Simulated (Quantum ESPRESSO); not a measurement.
# Magnetic state of BaMn2As2 from several starts

Wanted: the moments of BaMn2As2 and the energy of each order that was tried.

Main program and level: Quantum ESPRESSO 7.5; PBEsol; plane waves with GBRV 1.5 PBEsol potentials, no spin-orbit coupling.

Experimental background.

“Large resistivity change and phase transition in LiMnAs” (2013, arxiv:1307.6404) quotes from earlier work for BaMn2As2 (literature value, 10 K): moment (local moment per Mn) 3.88 μB [literature value quoted in the paper's theory part].

### Step 1. Starting point

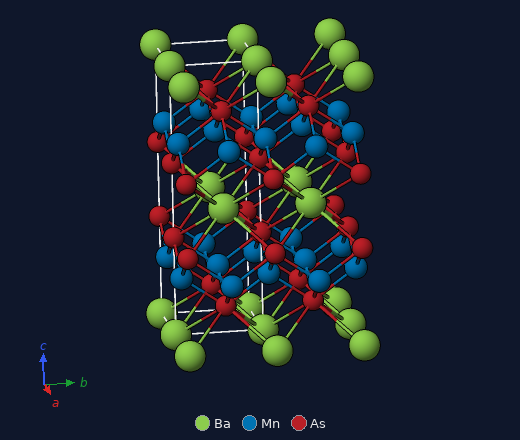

The cell as given, slightly off an axis (barium green, manganese blue, arsenic red). 2×2×1 cells are drawn. This picture shows the conventional cell, with its axes. Some periodic images of atoms are drawn too.

The cell comes from Materials Project 2023-11-01, a database of computed structures, and need not be the stable phase.

### Step 2. Start 1: ferro ++

The signs are those of the starting moments on the seeded atoms, the atoms that are given a moment.

Contents of pw.in:

```
&CONTROL
  calculation = 'scf'
  prefix = 'pwscf'
  outdir = './tmp'
  pseudo_dir = './pseudo'
  disk_io = 'nowf'
/
&SYSTEM
  ibrav = 0
  celldm(1) = 8
  nat = 5
  ntyp = 3
  ecutwfc = 40
  ecutrho = 280
  nbnd = 38
  occupations = 'smearing'
  smearing = 'fd'
  degauss = 0.00367493
  nspin = 2
  starting_magnetization(1) = 0
  starting_magnetization(2) = 0.2333
  starting_magnetization(3) = 0
/
&ELECTRONS
  conv_thr = 1d-08
  electron_maxstep = 150
  mixing_beta = 0.3
/
ATOMIC_SPECIES
Ba    137.3270 ba_pbesol_v1.uspp.F.UPF
Mn     54.9380 mn_pbesol_v1.5.uspp.F.UPF
As     74.9216 as_pbesol_v1.uspp.F.UPF
CELL_PARAMETERS alat
  -0.5035741596993    0.5035741596993    1.5803981602362
   0.5035741596993   -0.5035741596993    1.5803981602362
   0.5035741596993    0.5035741596993   -1.5803981602362
ATOMIC_POSITIONS crystal
Ba      0.0000000000    0.0000000000    0.0000000000
Mn      0.7500000000    0.2500000000    0.5000000000
Mn      0.2500000000    0.7500000000    0.5000000000
As      0.6380767200    0.6380767200    0.0000000000
As      0.3619232800    0.3619232800    0.0000000000
K_POINTS automatic
12 12 12 0 0 0
```

On the command line:

```sh
$ OMP_NUM_THREADS=1 mpirun -n 4 pw.x -nk 4 -in pw.in > pw.out
```

Output:

```text
Program PWSCF v.7.5 starts

     Message from routine setup:
     using ibrav=0 with symmetry is DISCOURAGED, use correct ibrav instead

     K-points division:     npool     =       4
     Subspace diagonalization in iterative solution of the eigenvalue problem:

     G-vector sticks info
     --------------------
     sticks:   dense  smooth     PW     G-vecs:    dense   smooth      PW
     Sum        3205    1821    643                64911    28015    5807

     Using Slab Decomposition

     bravais-lattice index     =            0
     lattice parameter (alat)  =       8.0000  a.u.
     unit-cell volume          =     820.7735 (a.u.)^3
     number of atoms/cell      =            5
     number of atomic types    =            3
     number of electrons       =        50.00
     number of Kohn-Sham states=           38
     kinetic-energy cutoff     =      40.0000  Ry
     charge density cutoff     =     280.0000  Ry
     scf convergence threshold =      1.0E-08
     mixing beta               =       0.3000
     number of iterations used =            8  plain     mixing
     Exchange-correlation= SLA  PW   PSX  PSC
                           (   1   4  10   8   0   0   0)

     celldm(1)=   8.000000  celldm(2)=   0.000000  celldm(3)=   0.000000
     celldm(4)=   0.000000  celldm(5)=   0.000000  celldm(6)=   0.000000

     crystal axes: (cart. coord. in units of alat)
               a(1) = (  -0.503574   0.503574   1.580398 )
               a(2) = (   0.503574  -0.503574   1.580398 )
               a(3) = (   0.503574   0.503574  -1.580398 )

     reciprocal axes: (cart. coord. in units 2 pi/alat)
               b(1) = ( -0.000000  0.992902  0.316376 )
               b(2) = (  0.992902 -0.000000  0.316376 )
               b(3) = (  0.992902  0.992902  0.000000 )

     PseudoPot. # 1 for Ba read from file:
     ba_pbesol_v1.uspp.F.UPF
     Pseudo is Ultrasoft + core correction, Zval = 10.0
     Generated by new atomic code, or converted to UPF format
     Using radial grid of  907 points,  7 beta functions with:
                l(1) =   0
                l(2) =   0
                l(3) =   1
                l(4) =   1
                l(5) =   2
                l(6) =   2
                l(7) =   3
     Q(r) pseudized with  6 coefficients,  rinner =    1.700   1.700   1.700
                                                       1.700   1.700   1.700
                                                       1.700

     PseudoPot. # 2 for Mn read from file:
     mn_pbesol_v1.5.uspp.F.UPF
     Pseudo is Ultrasoft + core correction, Zval = 15.0
     Generated by new atomic code, or converted to UPF format
     Using radial grid of  859 points,  6 beta functions with:
                l(1) =   0
                l(2) =   0
                l(3) =   1
                l(4) =   1
                l(5) =   2
                l(6) =   2
     Q(r) pseudized with  8 coefficients,  rinner =    0.950   0.950   0.950
                                                       0.950   0.950

     PseudoPot. # 3 for As read from file:
     as_pbesol_v1.uspp.F.UPF
     Pseudo is Ultrasoft + core correction, Zval =  5.0
     Generated by new atomic code, or converted to UPF format
     Using radial grid of  875 points,  6 beta functions with:
                l(1) =   0
                l(2) =   0
                l(3) =   1
                l(4) =   1
                l(5) =   2
                l(6) =   2
     Q(r) pseudized with  8 coefficients,  rinner =    1.300   1.300   1.300
                                                       1.300   1.300

     atomic species   valence    mass     pseudopotential
     Ba               10.00   137.32700     Ba( 1.00)
     Mn               15.00    54.93800     Mn( 1.00)
     As                5.00    74.92160     As( 1.00)

     Starting magnetic structure
     atomic species   magnetization
     Ba              0.000
     Mn              0.233
     As              0.000

     16 Sym. Ops., with inversion, found

   Cartesian axes

     site n.     atom                  positions (alat units)
         1        Ba     tau(   1) = (   0.0000000   0.0000000   0.0000000  )
         2        Mn     tau(   2) = (   0.0000000   0.5035742   0.7901991  )
         3        Mn     tau(   3) = (   0.5035742   0.0000000   0.7901991  )
         4        As     tau(   4) = (   0.0000000   0.0000000   2.0168305  )
         5        As     tau(   5) = (  -0.0000000  -0.0000000   1.1439658  )

     number of k points=   163  Fermi-Dirac smearing, width (Ry)=  0.0037

     Number of k-points >= 100: set verbosity='high' to print them.

     Dense  grid:    64911 G-vectors     FFT dimensions: (  75,  75,  75)

     Smooth grid:    28015 G-vectors     FFT dimensions: (  60,  60,  60)

     Check: negative core charge=   -0.000019
     Generating pointlists ...
     new r_m :   0.3445 (alat units)  2.7563 (a.u.) for type    1
     new r_m :   0.2539 (alat units)  2.0309 (a.u.) for type    2
     new r_m :   0.2539 (alat units)  2.0309 (a.u.) for type    3

     Initial potential from superposition of free atoms

     starting charge      48.9856, renormalised to      50.0000

     negative rho (up, down):  4.925E-02 4.927E-02
     Starting wfcs are   47 randomized atomic wfcs

     Self-consistent Calculation

     iteration #  1     ecut=    40.00 Ry     beta= 0.30
     Davidson diagonalization with overlap
     ethr =  1.00E-02,  avg # of iterations =  2.9

     negative rho (up, down):  4.741E-02 4.747E-02

     total energy              =    -572.01781710 Ry
     estimated scf accuracy    <       1.46566272 Ry

     total magnetization       =     6.38 Bohr mag/cell
     absolute magnetization    =     6.68 Bohr mag/cell

     iteration #  2     ecut=    40.00 Ry     beta= 0.30
     Davidson diagonalization with overlap
     ethr =  2.93E-03,  avg # of iterations =  2.3

     negative rho (up, down):  4.704E-02 4.712E-02

     total energy              =    -572.07812310 Ry
     estimated scf accuracy    <       2.91389945 Ry

     total magnetization       =     5.05 Bohr mag/cell
     absolute magnetization    =     5.82 Bohr mag/cell

     iteration #  3     ecut=    40.00 Ry     beta= 0.30
     Davidson diagonalization with overlap
     ethr =  2.93E-03,  avg # of iterations =  1.3

     negative rho (up, down):  4.588E-02 4.608E-02

     total energy              =    -572.42174788 Ry
     estimated scf accuracy    <       0.09142042 Ry

     total magnetization       =     7.29 Bohr mag/cell
     absolute magnetization    =     7.58 Bohr mag/cell

     [... further iterations left out ...]

     iteration # 10     ecut=    40.00 Ry     beta= 0.30
     Davidson diagonalization with overlap
     ethr =  1.65E-08,  avg # of iterations =  4.5

     negative rho (up, down):  4.402E-02 4.473E-02

     total energy              =    -572.44022120 Ry
     estimated scf accuracy    <       0.00000217 Ry

     total magnetization       =     7.87 Bohr mag/cell
     absolute magnetization    =     8.25 Bohr mag/cell

     iteration # 11     ecut=    40.00 Ry     beta= 0.30
     Davidson diagonalization with overlap
     ethr =  4.35E-09,  avg # of iterations =  3.6

     negative rho (up, down):  4.403E-02 4.473E-02

     total energy              =    -572.44022316 Ry
     estimated scf accuracy    <       0.00000076 Ry

     total magnetization       =     7.86 Bohr mag/cell
     absolute magnetization    =     8.24 Bohr mag/cell

     iteration # 12     ecut=    40.00 Ry     beta= 0.30
     Davidson diagonalization with overlap
     ethr =  1.53E-09,  avg # of iterations =  2.5

     negative rho (up, down):  4.403E-02 4.473E-02

     total energy              =    -572.44022351 Ry
     estimated scf accuracy    <       0.00000005 Ry

     total magnetization       =     7.86 Bohr mag/cell
     absolute magnetization    =     8.24 Bohr mag/cell

     iteration # 13     ecut=    40.00 Ry     beta= 0.30
     Davidson diagonalization with overlap
     ethr =  9.92E-11,  avg # of iterations =  4.2

     negative rho (up, down):  4.403E-02 4.473E-02

     Magnetic moment per site  (integrated on atomic sphere of radius R)
     atom   1 (R=0.345)  charge=  8.0180  magn=  0.0521
     atom   2 (R=0.254)  charge= 13.3056  magn=  3.6333
     atom   3 (R=0.254)  charge= 13.3056  magn=  3.6333
     atom   4 (R=0.254)  charge=  3.0543  magn= -0.0615
     atom   5 (R=0.254)  charge=  3.0543  magn= -0.0615

     End of self-consistent calculation

     Number of k-points >= 100: set verbosity='high' to print the bands.

     the Fermi energy is     9.0485 ev

!    total energy              =    -572.44022356 Ry
     estimated scf accuracy    <          5.4E-09 Ry
     smearing contrib. (-TS)   =      -0.00275528 Ry
     internal energy E=F+TS    =    -572.43746827 Ry

     The total energy is F=E-TS. E is the sum of the following terms:
     one-electron contribution =    -374.29415056 Ry
     hartree contribution      =     203.60208653 Ry
     xc contribution           =    -142.86992002 Ry
     ewald contribution        =    -258.87548423 Ry

     total magnetization       =     7.86 Bohr mag/cell
     absolute magnetization    =     8.24 Bohr mag/cell

     convergence has been achieved in  13 iterations

=------------------------------------------------------------------------------=
   JOB DONE.
=------------------------------------------------------------------------------=
```

The job ended after 11 min (4 MPI ranks of Intel Xeon at 2.70GHz, shared host; peak memory 1.6 GiB).

Spin moment in the atom's sphere by atom:

| atom | spin moment in the atom's sphere (μB) |
| --- | --- |
| Ba1 | 0.05 |
| Mn2 | 3.63 |
| Mn3 | 3.63 |
| As4 | -0.06 |
| As5 | -0.06 |

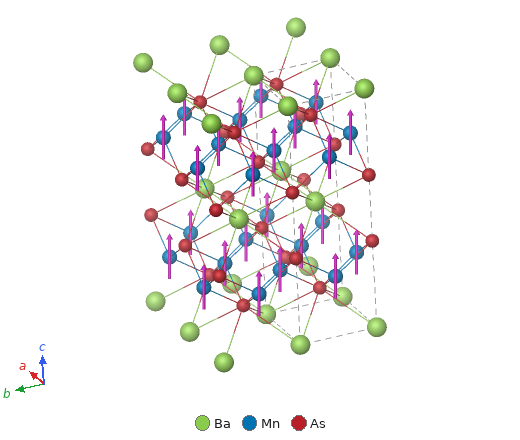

Spin moment in the atom's sphere as arrows, the longest 3.63 μB. Up and down stand for the sign. Arrows give size and sign along the axis of quantisation, drawn up and down the page. 2×2×1 conventional cells are drawn. Some periodic images of atoms are drawn too.

Numbers from this step:

```yaml
smearing_term_ts: 0.03749 eV
magnetization: 7.862 μB
absolute_magnetization: 8.239 μB
final_state: ferromagnetic
```

### Step 3. Start 2: antiferro +−

pw.in, as its differences from that of step 2:

```diff
@@ -11,6 +11,6 @@
   nat = 5
-  ntyp = 3
+  ntyp = 4
   ecutwfc = 40
   ecutrho = 280
-  nbnd = 38
+  nbnd = 34
   occupations = 'smearing'
@@ -21,3 +21,4 @@
   starting_magnetization(2) = 0.2333
-  starting_magnetization(3) = 0
+  starting_magnetization(3) = -0.2333
+  starting_magnetization(4) = 0
 /
@@ -30,3 +31,4 @@
 Ba    137.3270 ba_pbesol_v1.uspp.F.UPF
-Mn     54.9380 mn_pbesol_v1.5.uspp.F.UPF
+Mn1    54.9380 mn_pbesol_v1.5.uspp.F.UPF
+Mn2    54.9380 mn_pbesol_v1.5.uspp.F.UPF
 As     74.9216 as_pbesol_v1.uspp.F.UPF
@@ -38,4 +40,4 @@
 Ba      0.0000000000    0.0000000000    0.0000000000
-Mn      0.7500000000    0.2500000000    0.5000000000
-Mn      0.2500000000    0.7500000000    0.5000000000
+Mn1     0.7500000000    0.2500000000    0.5000000000
+Mn2     0.2500000000    0.7500000000    0.5000000000
 As      0.6380767200    0.6380767200    0.0000000000
```

Output:

```text
[banner, memory and clock lines left out]
Program PWSCF v.7.5 starts

     Message from routine setup:
     using ibrav=0 with symmetry is DISCOURAGED, use correct ibrav instead

     bravais-lattice index     =            0
     lattice parameter (alat)  =       8.0000  a.u.
     unit-cell volume          =     820.7735 (a.u.)^3
     number of atoms/cell      =            5
     number of atomic types    =            4
     number of electrons       =        50.00
     number of Kohn-Sham states=           34
     kinetic-energy cutoff     =      40.0000  Ry
     charge density cutoff     =     280.0000  Ry
     scf convergence threshold =      1.0E-08
     mixing beta               =       0.3000
     number of iterations used =            8  plain     mixing
     Exchange-correlation= SLA  PW   PSX  PSC
                           (   1   4  10   8   0   0   0)

     celldm(1)=   8.000000  celldm(2)=   0.000000  celldm(3)=   0.000000
     celldm(4)=   0.000000  celldm(5)=   0.000000  celldm(6)=   0.000000

     crystal axes: (cart. coord. in units of alat)
               a(1) = (  -0.503574   0.503574   1.580398 )
               a(2) = (   0.503574  -0.503574   1.580398 )
               a(3) = (   0.503574   0.503574  -1.580398 )

     reciprocal axes: (cart. coord. in units 2 pi/alat)
               b(1) = ( -0.000000  0.992902  0.316376 )
               b(2) = (  0.992902 -0.000000  0.316376 )
               b(3) = (  0.992902  0.992902  0.000000 )

     PseudoPot. # 1 for Ba read from file:
     ba_pbesol_v1.uspp.F.UPF
     Pseudo is Ultrasoft + core correction, Zval = 10.0

     PseudoPot. # 2 for Mn read from file:
     mn_pbesol_v1.5.uspp.F.UPF
     Pseudo is Ultrasoft + core correction, Zval = 15.0

     PseudoPot. # 3 for Mn read from file:
     mn_pbesol_v1.5.uspp.F.UPF
     Pseudo is Ultrasoft + core correction, Zval = 15.0

     PseudoPot. # 4 for As read from file:
     as_pbesol_v1.uspp.F.UPF
     Pseudo is Ultrasoft + core correction, Zval =  5.0

     atomic species   valence    mass     pseudopotential
     Ba               10.00   137.32700     Ba( 1.00)
     Mn1              15.00    54.93800     Mn( 1.00)
     Mn2              15.00    54.93800     Mn( 1.00)
     As                5.00    74.92160     As( 1.00)

     Starting magnetic structure
     atomic species   magnetization
     Ba              0.000
     Mn1             0.233
     Mn2            -0.233
     As              0.000

      8 Sym. Ops. (no inversion) found

   Cartesian axes

     site n.     atom                  positions (alat units)
         1        Ba     tau(   1) = (   0.0000000   0.0000000   0.0000000  )
         2        Mn1    tau(   2) = (   0.0000000   0.5035742   0.7901991  )
         3        Mn2    tau(   3) = (   0.5035742   0.0000000   0.7901991  )
         4        As     tau(   4) = (   0.0000000   0.0000000   2.0168305  )
         5        As     tau(   5) = (  -0.0000000  -0.0000000   1.1439658  )

     number of k points=   163  Fermi-Dirac smearing, width (Ry)=  0.0037

     Number of k-points >= 100: set verbosity='high' to print them.

     Dense  grid:    64911 G-vectors     FFT dimensions: (  75,  75,  75)

     Smooth grid:    28015 G-vectors     FFT dimensions: (  60,  60,  60)

     Check: negative core charge=   -0.000019
     Generating pointlists ...
     new r_m :   0.3445 (alat units)  2.7563 (a.u.) for type    1
     new r_m :   0.2539 (alat units)  2.0309 (a.u.) for type    2
     new r_m :   0.2539 (alat units)  2.0309 (a.u.) for type    3
     new r_m :   0.2539 (alat units)  2.0309 (a.u.) for type    4

     Initial potential from superposition of free atoms

     starting charge      48.9856, renormalised to      50.0000

     negative rho (up, down):  4.926E-02 4.926E-02
     Starting wfcs are   47 randomized atomic wfcs

     Self-consistent Calculation

     iteration #  1     ecut=    40.00 Ry     beta= 0.30
     Davidson diagonalization with overlap
     ethr =  1.00E-02,  avg # of iterations =  2.0

     negative rho (up, down):  4.755E-02 4.755E-02

     total energy              =    -572.14678030 Ry
     estimated scf accuracy    <       1.32708812 Ry

     total magnetization       =    -0.00 Bohr mag/cell
     absolute magnetization    =     7.43 Bohr mag/cell

     iteration #  2     ecut=    40.00 Ry     beta= 0.30
     Davidson diagonalization with overlap
     ethr =  2.65E-03,  avg # of iterations =  2.6

     negative rho (up, down):  4.713E-02 4.713E-02

     total energy              =    -572.23605499 Ry
     estimated scf accuracy    <       1.75084591 Ry

     total magnetization       =    -0.00 Bohr mag/cell
     absolute magnetization    =     6.45 Bohr mag/cell

     [... further iterations left out ...]

     iteration # 14     ecut=    40.00 Ry     beta= 0.30
     Davidson diagonalization with overlap
     ethr =  3.02E-10,  avg # of iterations =  3.1

     negative rho (up, down):  4.446E-02 4.446E-02

     total energy              =    -572.49518628 Ry
     estimated scf accuracy    <       0.00000013 Ry

     total magnetization       =     0.00 Bohr mag/cell
     absolute magnetization    =     8.26 Bohr mag/cell

     iteration # 15     ecut=    40.00 Ry     beta= 0.30
     Davidson diagonalization with overlap
     ethr =  2.68E-10,  avg # of iterations =  2.0

     negative rho (up, down):  4.447E-02 4.447E-02

     Magnetic moment per site  (integrated on atomic sphere of radius R)
     atom   1 (R=0.345)  charge=  8.0005  magn= -0.0000
     atom   2 (R=0.254)  charge= 13.2951  magn=  3.6987
     atom   3 (R=0.254)  charge= 13.2951  magn= -3.6987
     atom   4 (R=0.254)  charge=  3.0737  magn= -0.0000
     atom   5 (R=0.254)  charge=  3.0737  magn= -0.0000

     End of self-consistent calculation

     Number of k-points >= 100: set verbosity='high' to print the bands.

     the Fermi energy is     9.1059 ev

!    total energy              =    -572.49518630 Ry
     estimated scf accuracy    <          3.3E-09 Ry
     smearing contrib. (-TS)   =      -0.00006971 Ry
     internal energy E=F+TS    =    -572.49511660 Ry

     The total energy is F=E-TS. E is the sum of the following terms:
     one-electron contribution =    -374.15750820 Ry
     hartree contribution      =     203.42384118 Ry
     xc contribution           =    -142.88596534 Ry
     ewald contribution        =    -258.87548423 Ry

     total magnetization       =     0.00 Bohr mag/cell
     absolute magnetization    =     8.26 Bohr mag/cell

     convergence has been achieved in  15 iterations
```

The job ended after 11 min (4 MPI ranks; peak memory 1.5 GiB; 42 min of CPU time).

Spin moment in the atom's sphere by atom:

| atom | spin moment in the atom's sphere (μB) |
| --- | --- |
| Ba1 | 0.00 |
| Mn2 | 3.70 |
| Mn3 | -3.70 |
| As4 | 0.00 |
| As5 | 0.00 |

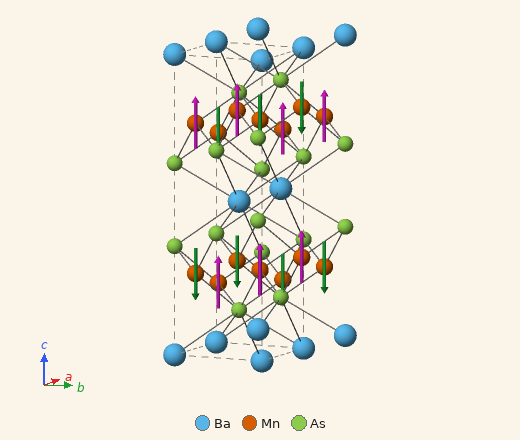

Spin moment in the atom's sphere as arrows, the longest 3.70 μB. Up and down stand for the sign. Arrows give size and sign along the axis of quantisation, drawn up and down the page. The two directions have two colours. 2×1×1 conventional cells are drawn. Some periodic images of atoms are drawn too.

Read from the output:

* smearing term TS: 9.48e-4 eV
* magnetization: 0 μB
* absolute magnetization: 8.263 μB
* final state: antiferromagnetic

### Step 4. Ranking

An order is kept where moments of 0.15 μB or more survive with the typed signs; meshes match where a doubled cell samples the same k points as the first cell.

Orders:

| start | final state | typed order kept | energy over the lowest (meV a seeded atom) | largest site moment (μB) | net moment (μB a cell of the first run) | mesh matched | CPU time (s) |
| --- | --- | --- | --- | --- | --- | --- | --- |
| ferro ++ | ferromagnetic | yes | 373.9 | 3.633 | 7.862 | yes | 2754 |
| antiferro +- | antiferromagnetic | yes | 0 | 3.699 | 0 | yes | 2541 |

### Step 5. What came out

| Item | Value |
| --- | --- |
| lowest state found | antiferromagnetic (from antiferro +-) |
| largest site moment | 3.70 μB |
| next state with moments | ferromagnetic, 374 meV a seeded atom higher |

What this shows: Only these 2 starts were compared; other wavevectors, canted and longer-period orders were not. A computed site moment is spin alone and hangs on the region that is counted: the program's spheres do not touch and miss the tail of the moment. Measured moments hold any orbital part as well, and belong to the order of the sample, which need not be the order of this run.

Comparison with the measured values:

| quantity | measured | in the sphere |
| --- | --- | --- |
| moment (Mn) (μB) | 3.88 | 3.70 (-4.7 %) |

Measured values from arxiv:1307.6404 (2013).

**Verdict.** The moment is off by -4.7 %. No cell relaxation is part of this session.

[Logs and program files are shortened in this print: banners, set-up blocks, solver, clock and traceback lines can be left out without a mark of their own.]

[Logs are printed without paths, hosts, clocks, repeated set-up lines and the standing remarks that a program may print on its own settings, such as how far it seeks lower states.]

[Hosts, paths, dates, database ids (printed as entryN), source tags and the programs' standing remarks are cut or masked in the printed files.]

[Where a cell is said to come from a database of computed structures, the database is the Materials Project.]
